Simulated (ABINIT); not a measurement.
# HfTe₂: crystal structure

HfTe₂ in the trigonal space group P3̄m1, a = 3.979 Å and c = 7.249 Å. This is the relaxed structure, by PBE in ABINIT.

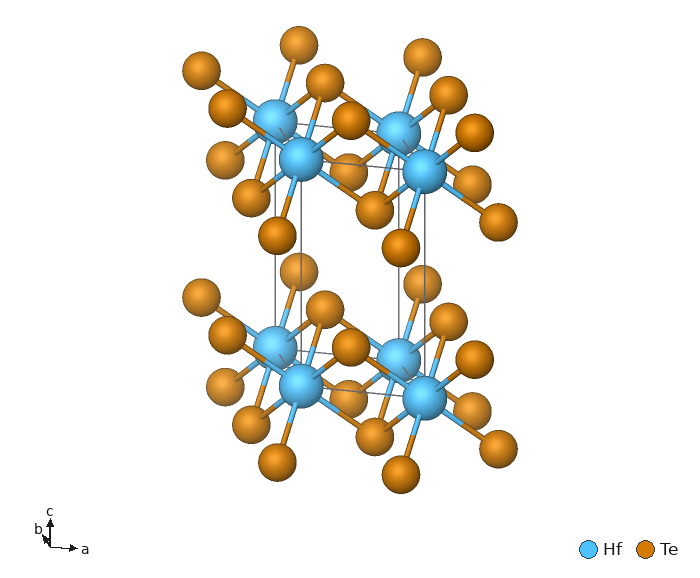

The frame is the conventional cell. Atoms beyond the cell are drawn where they complete the neighbours of those inside.

Around each Hf lie six Te, at the corners of an octahedron, 2.90 Å away. The HfTe₆ octahedra share edges with one another. Each Te is bound to three Hf. The bonds drawn link the atoms into layers; none run from one layer to the next.

The conventional cell holds 1 formula unit in 99.4 Å³, which makes a density of 7.25 g/cm³.

Run time: 6.4 min on 4 MPI ranks of Arm Neoverse V1, shared host (ABINIT, relax cell and atoms, PBE, HfTe2, 3 atoms, k-mesh 9×9×4, cutoff 544.2 eV).
